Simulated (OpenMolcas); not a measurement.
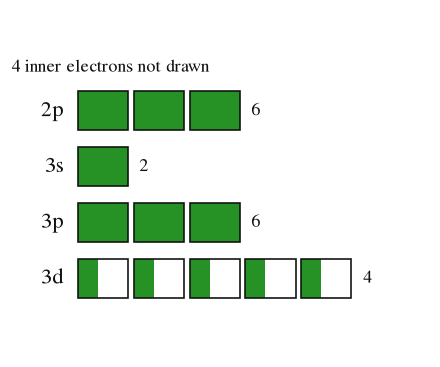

Fig. 1: The outer shells of the leading configuration of the lowest level: a box for each of the 2l + 1 orbitals, shaded by the share of the shell that is filled, with the electron count at the right.

Multiconfigurational calculation: Fe⁴⁺ (part 1 of 2)

System: Fe⁴⁺, among 3 point charges of −1.62 e at 2.01 Å, trigonal planar (D3h), whose field is part of the energies.
Method: state-averaged CASSCF, active space 4 electrons in the shell 3d, basis ANO-RCC-VDZP, DKH2 scalar Hamiltonian, spin-orbit coupling by RASSI with atomic mean-field integrals (OpenMolcas).

## The input
```
&GATEWAY
Coord
1

Fe 0.0 0.0 0.0
Basis=ANO-RCC-VDZP
Group=NoSym
NoMove
AngMom=0.0 0.0 0.0
AMFI
XField
3 Angstrom 0
2.010000 0.000000 0.000000 -1.620000
-1.005000 1.740711 0.000000 -1.620000
-1.005000 -1.740711 0.000000 -1.620000
&SEWARD
&RASSCF
FileOrb=start.orb
Symmetry=1
Spin=5
nActEl=4 0 0
Inactive=9
Ras2=5
CIRoot=5 5 1
SDav=5
CIMx=300
Iter=120 100
PrWF=0.3
OrbListing=Nothing
MaxOrb=0
>>> COPY $Project.JobIph JOB001
&RASSCF
FileOrb=start.orb
Symmetry=1
Spin=3
nActEl=4 0 0
Inactive=9
Ras2=5
CIRoot=45 45 1
SDav=45
CIMx=300
Iter=120 100
PrWF=0.3
OrbListing=Nothing
MaxOrb=0
>>> COPY $Project.JobIph JOB002
&RASSCF
FileOrb=start.orb
Symmetry=1
Spin=1
nActEl=4 0 0
Inactive=9
Ras2=5
CIRoot=50 50 1
SDav=50
CIMx=300
Iter=120 100
PrWF=0.3
OrbListing=Nothing
MaxOrb=0
>>> COPY $Project.JobIph JOB003
&RASSI
NrOfJobIphs=3 5 45 50
1 2 3 4 5
1 2 3 4 5 6 7 8 9 10 11 12 13 14 15 16 17 18 19 20 21 22 23 24 25 26 27
28 29 30 31 32 33 34 35 36 37 38 39 40 41 42 43 44 45
1 2 3 4 5 6 7 8 9 10 11 12 13 14 15 16 17 18 19 20 21 22 23 24 25 26 27
28 29 30 31 32 33 34 35 36 37 38 39 40 41 42 43 44 45 46 47 48 49 50
IphNames
JOB001
JOB002
JOB003
EJob
SpinOrbit
DIPRint=1.0
SOCoupling=1000.0
Subsets=2
Property=9
'ANGMOM' 1 'ANGMOM' 2 'ANGMOM' 3 'MLTPL  1' 1 'MLTPL  1' 2 'MLTPL  1' 3
'AMFI' 1 'AMFI' 2 'AMFI' 3
SOProperty=3
'ANGMOM' 1 'ANGMOM' 2 'ANGMOM' 3
```

The file start.orb holds starting orbitals from an earlier step. A driver script formed the levels outside the program, from RASSI's spin-orbit matrix and the active-space energies, averaged over the components of each term or state.

Hardware: 1 thread of Intel Xeon Gold (Sapphire Rapids), 64 GiB of memory available, shared host.

Run as:
```bash
OMP_NUM_THREADS=1 MOLCAS_MEM=1689 MOLCAS_PROJECT=a pymolcas a.inp > a.log  # once for each step of the input, in one work folder
```

## The program's output (extracts)
```
--- SEWARD ---
Basis set label: FE.ANO-RCC...5S4P2D1F.

      Electronic valence basis set:
      ------------------
      Associated Effective Charge  26.000000 au
      Associated Actual Charge     26.000000 au
      Nuclear Model: Point charge

      Shell  nPrim  nBasis  Cartesian Spherical Contaminant
         s      21       5        X
         p      15       4        X
         d      10       2                 X
         f       6       1                 X
                  Relativistic Douglas-Kroll-Hess integrals:
                    - DKH order of Hamiltonian: 2
                    - DKH order of Properties : 0
                  Atomic mean-field integrals
--- RASSCF ---
Wave function specifications:
      -----------------------------

      Number of closed shell electrons          18
      Number of electrons in active shells       4
      Max number of holes in RAS1 space          0
      Max nr of electrons in RAS3 space          0
      Number of inactive orbitals                9
      Number of active orbitals                  5
      Number of secondary orbitals              20
      Spin quantum number                      2.0
      State symmetry                             1
Orbital specifications:
      -----------------------

      Symmetry species                           1
                                                 a
      Frozen orbitals                            0
      Inactive orbitals                          9
      Active orbitals                            5
      RAS1 orbitals                              0
      RAS2 orbitals                              5
      RAS3 orbitals                              0
      Secondary orbitals                        20
      Deleted orbitals                           0
      Number of basis functions                 34
      Number of CSFs                             5
      Number of root(s) required                 5
      Iter CI   SX   CI       RASSCF       Energy    max ROT     max BLB   max BLB  Level Ln srch  Step   QN
          iter iter root      energy       change     param      element    value   shift minimum  type update
 Nr of preliminary CI iterations:   1
      Total energies have been shifted. Add                -1000.00 au
        1   1    7    0  -272.02431677    0.00E+00  -2.34E-01*   8  21 1 -6.59E-01*  0.00   0.00    SX    NO
        2   1    7    0  -272.59972367   -5.75E-01* -2.58E-02    9  22 1  2.42E-01*  0.00   0.00    SX    NO
        3   1    7    0  -272.61548863   -1.58E-02* -2.10E-02    8  21 1 -3.68E-02*  0.00   0.00    SX    NO
        4   1    6    0  -272.61716562   -1.68E-03* -8.91E-03    9  22 1  2.26E-02*  0.00   0.00    SX    NO
        5   1    6    0  -272.61750240   -3.37E-04*  2.88E-03    8  21 1 -9.95E-03*  0.00   0.68    QN   YES
        6   1    5    0  -272.61759968   -9.73E-05* -6.96E-05    8  21 1 -1.26E-04*  0.00   1.02    QN   YES
        7   1    4    0  -272.61759972   -3.89E-08* -2.68E-05   12  16 1  2.84E-05   0.00   0.92    QN   YES
        8   1    4    0  -272.61759972   -1.24E-09   5.78E-06   12  16 1 -6.85E-06   0.00   0.82    QN   YES
      Convergence after  8 iterations
        9   1    4    0  -272.61759972   -1.01E-10   5.78E-06    8  10 1 -1.37E-06   0.00   0.82    QN   YES
      Natural orbitals and occupation numbers for root  1
      sym 1:  -0.000000   1.000000   1.000000   1.000000   1.000000
      Natural orbitals and occupation numbers for root  2
      sym 1:   1.000000   1.000000   1.000000   1.000000  -0.000000
      Natural orbitals and occupation numbers for root  3
      sym 1:   0.000000   1.000000   1.000000   1.000000   1.000000
::    RASSCF root number  1 Total energy:  -1272.63004873
::    RASSCF root number  2 Total energy:  -1272.63004873
::    RASSCF root number  3 Total energy:  -1272.61066349
::    RASSCF root number  4 Total energy:  -1272.61066349
::    RASSCF root number  5 Total energy:  -1272.60657418
--- RASSCF ---
Wave function specifications:
      -----------------------------

      Number of closed shell electrons          18
      Number of electrons in active shells       4
      Max number of holes in RAS1 space          0
      Max nr of electrons in RAS3 space          0
      Number of inactive orbitals                9
      Number of active orbitals                  5
      Number of secondary orbitals              20
      Spin quantum number                      1.0
      State symmetry                             1
Orbital specifications:
      -----------------------

      Symmetry species                           1
                                                 a
      Frozen orbitals                            0
      Inactive orbitals                          9
      Active orbitals                            5
      RAS1 orbitals                              0
      RAS2 orbitals                              5
      RAS3 orbitals                              0
      Secondary orbitals                        20
      Deleted orbitals                           0
      Number of basis functions                 34
      Number of CSFs                            45
      Number of root(s) required                45
      Iter CI   SX   CI       RASSCF       Energy    max ROT     max BLB   max BLB  Level Ln srch  Step   QN
          iter iter root      energy       change     param      element    value   shift minimum  type update
 Nr of preliminary CI iterations:   1
      Total energies have been shifted. Add                -1000.00 au
        1   1    6    0  -272.43101523    0.00E+00  -1.41E-02   12  25 1 -1.72E-02*  0.00   0.00    SX    NO
        2   1    6    0  -272.43182787   -8.13E-04* -4.51E-03    8  20 1 -1.38E-02*  0.00   0.00    SX    NO
        3   1    6    0  -272.43192880   -1.01E-04* -2.23E-03    8  20 1  5.22E-03*  0.00   0.00    SX    NO
        4   1    6    0  -272.43194923   -2.04E-05* -1.01E-03    9  21 1 -2.47E-03*  0.00   0.00    SX    NO
        5   1    6    0  -272.43195353   -4.30E-06* -3.17E-04    8  20 1  1.13E-03*  0.00   0.69    QN   YES
        6   1    3    0  -272.43195467   -1.14E-06*  2.40E-06   12  16 1  2.27E-06   0.00   1.00    QN   YES
        7   1    2    0  -272.43195467   -1.02E-11  -6.42E-07   12  16 1 -8.45E-07   0.00   0.82    QN   YES
      Convergence after  7 iterations
        8   1    2    0  -272.43195467    1.14E-12  -6.42E-07    8  14 1 -8.27E-08   0.00   0.82    QN   YES
      Natural orbitals and occupation numbers for root  1
      sym 1:   0.137878   0.948491   0.948683   0.923786   1.041162
      Natural orbitals and occupation numbers for root  2
      sym 1:   1.041162   0.948683   0.923786   0.948491   0.137878
      Natural orbitals and occupation numbers for root  3
      sym 1:   0.603464   1.076490   1.007982   0.744022   0.568041
::    RASSCF root number  1 Total energy:  -1272.50288064
::    RASSCF root number  2 Total energy:  -1272.50288064
::    RASSCF root number  3 Total energy:  -1272.50287374
::    RASSCF root number  4 Total energy:  -1272.50287374
::    RASSCF root number  5 Total energy:  -1272.50266011
::    RASSCF root number  6 Total energy:  -1272.50216473
::    RASSCF root number  7 Total energy:  -1272.50215787
::    RASSCF root number  8 Total energy:  -1272.49903038
::    RASSCF root number  9 Total energy:  -1272.49903038
::    RASSCF root number 10 Total energy:  -1272.48835464
::    RASSCF root number 11 Total energy:  -1272.48835464
::    RASSCF root number 12 Total energy:  -1272.48680591
::    RASSCF root number 13 Total energy:  -1272.48520902
::    RASSCF root number 14 Total energy:  -1272.48520902
::    RASSCF root number 15 Total energy:  -1272.48291762
::    RASSCF root number 16 Total energy:  -1272.48290544
::    RASSCF root number 17 Total energy:  -1272.48099905
::    RASSCF root number 18 Total energy:  -1272.48099905
::    RASSCF root number 19 Total energy:  -1272.47393134
::    RASSCF root number 20 Total energy:  -1272.47341555
::    RASSCF root number 21 Total energy:  -1272.47341555
::    RASSCF root number 22 Total energy:  -1272.46666521
::    RASSCF root number 23 Total energy:  -1272.46593723
::    RASSCF root number 24 Total energy:  -1272.46593723
::    RASSCF root number 25 Total energy:  -1272.46364676
::    RASSCF root number 26 Total energy:  -1272.46364676
::    RASSCF root number 27 Total energy:  -1272.46321136
::    RASSCF root number 28 Total energy:  -1272.46321136
::    RASSCF root number 29 Total energy:  -1272.45995089
::    RASSCF root number 30 Total energy:  -1272.45993832
--- RASSCF ---
Wave function specifications:
      -----------------------------

      Number of closed shell electrons          18
      Number of electrons in active shells       4
      Max number of holes in RAS1 space          0
      Max nr of electrons in RAS3 space          0
      Number of inactive orbitals                9
      Number of active orbitals                  5
      Number of secondary orbitals              20
      Spin quantum number                      0.0
      State symmetry                             1
Orbital specifications:
      -----------------------

      Symmetry species                           1
                                                 a
      Frozen orbitals                            0
      Inactive orbitals                          9
      Active orbitals                            5
      RAS1 orbitals                              0
      RAS2 orbitals                              5
      RAS3 orbitals                              0
      Secondary orbitals                        20
      Deleted orbitals                           0
      Number of basis functions                 34
      Number of CSFs                            50
      Number of root(s) required                50
      Iter CI   SX   CI       RASSCF       Energy    max ROT     max BLB   max BLB  Level Ln srch  Step   QN
          iter iter root      energy       change     param      element    value   shift minimum  type update
 Nr of preliminary CI iterations:   1
      Total energies have been shifted. Add                -1000.00 au
        1   1    6    0  -272.33960899    0.00E+00  -6.13E-03   14  27 1 -8.17E-03*  0.00   0.00    SX    NO
        2   1    6    0  -272.33982096   -2.12E-04* -1.76E-03    9  21 1 -7.07E-03*  0.00   0.00    SX    NO
        3   1    6    0  -272.33984633   -2.54E-05* -8.79E-04    9  21 1  2.60E-03*  0.00   0.00    SX    NO
        4   1    6    0  -272.33985136   -5.04E-06* -3.90E-04    9  21 1 -1.23E-03*  0.00   0.00    SX    NO
        5   1    5    0  -272.33985240   -1.03E-06* -1.22E-04    9  21 1  5.53E-04*  0.00   0.69    QN   YES
        6   1    2    0  -272.33985267   -2.67E-07*  4.29E-07   12  16 1  4.13E-07   0.00   1.00    QN   YES
        7   1    2    0  -272.33985267    5.23E-12   8.08E-08   12  16 1 -1.29E-07   0.00   0.05    QN   YES
      Convergence after  7 iterations
        8   1    2    0  -272.33985267   -2.73E-12   8.08E-08   12  15 1 -4.36E-08   0.00   0.05    QN   YES
      Natural orbitals and occupation numbers for root  1
      sym 1:   0.457941   1.182543   0.457941   1.182543   0.719032
      Natural orbitals and occupation numbers for root  2
      sym 1:   0.492625   1.204717   0.984584   1.001286   0.316787
      Natural orbitals and occupation numbers for root  3
      sym 1:   1.204717   0.492523   0.316863   1.001286   0.984611
::    RASSCF root number  1 Total energy:  -1272.44724715
::    RASSCF root number  2 Total energy:  -1272.44636598
::    RASSCF root number  3 Total energy:  -1272.44636598
::    RASSCF root number  4 Total energy:  -1272.44394952
::    RASSCF root number  5 Total energy:  -1272.44394952
::    RASSCF root number  6 Total energy:  -1272.44063113
::    RASSCF root number  7 Total energy:  -1272.44062919
::    RASSCF root number  8 Total energy:  -1272.43667045
::    RASSCF root number  9 Total energy:  -1272.43667045
::    RASSCF root number 10 Total energy:  -1272.42888299
::    RASSCF root number 11 Total energy:  -1272.42888299
::    RASSCF root number 12 Total energy:  -1272.42786467
::    RASSCF root number 13 Total energy:  -1272.42786467
::    RASSCF root number 14 Total energy:  -1272.42757694
::    RASSCF root number 15 Total energy:  -1272.42757454
::    RASSCF root number 16 Total energy:  -1272.42572538
::    RASSCF root number 17 Total energy:  -1272.42572538
::    RASSCF root number 18 Total energy:  -1272.42480009
::    RASSCF root number 19 Total energy:  -1272.42480000
::    RASSCF root number 20 Total energy:  -1272.42404375
::    RASSCF root number 21 Total energy:  -1272.42396973
::    RASSCF root number 22 Total energy:  -1272.42396973
::    RASSCF root number 23 Total energy:  -1272.40016471
::    RASSCF root number 24 Total energy:  -1272.38269584
::    RASSCF root number 25 Total energy:  -1272.38269584
::    RASSCF root number 26 Total energy:  -1272.38066378
::    RASSCF root number 27 Total energy:  -1272.37796146
::    RASSCF root number 28 Total energy:  -1272.37796146
::    RASSCF root number 29 Total energy:  -1272.35337927
::    RASSCF root number 30 Total energy:  -1272.34904075
```

(Continued in part 2.) Outcome of the run: converged.

Cost: the OpenMolcas run behind this needed 20 s on one thread of Intel Xeon Gold 6455B (Sapphire Rapids). The machine was shared, so the time is rough.
